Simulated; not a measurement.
# Neighbours in Cr₂CdS₄, shell by shell

Cr₂CdS₄ (space group Fd3̄m, No. 227), with a = 10.249 Å. The picture shows the structure after relaxing cell and atoms with PBEsol+U.

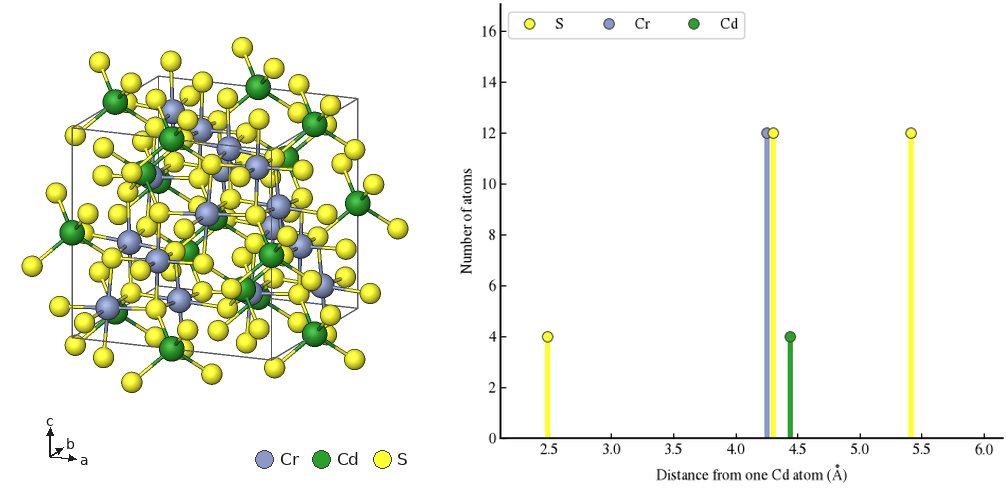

Counting outward from one Cd, the atoms come in shells: 4 S at 2.49 Å, 12 Cr at 4.25 Å, 12 S at 4.30 Å and 4 Cd at 4.44 Å. These are the distances at which a pair distribution function of the crystal peaks. The nearest other Cd atoms lie 4.44 Å away, 1.79 times as far as the first shell.

| distance (Å) | element | atoms |
| --- | --- | --- |
| 2.486 | S | 4 |
| 4.249 | Cr | 12 |
| 4.304 | S | 12 |
| 4.438 | Cd | 4 |
| 5.411 | S | 12 |

The run (cell relaxation, PBEsol+U, spin-polarised, Cr2CdS4, 14 atoms, k-mesh 5×5×5, cutoff 420 eV) took 34 s on 4 threads of AMD EPYC 9R14 (Zen 4), shared host.
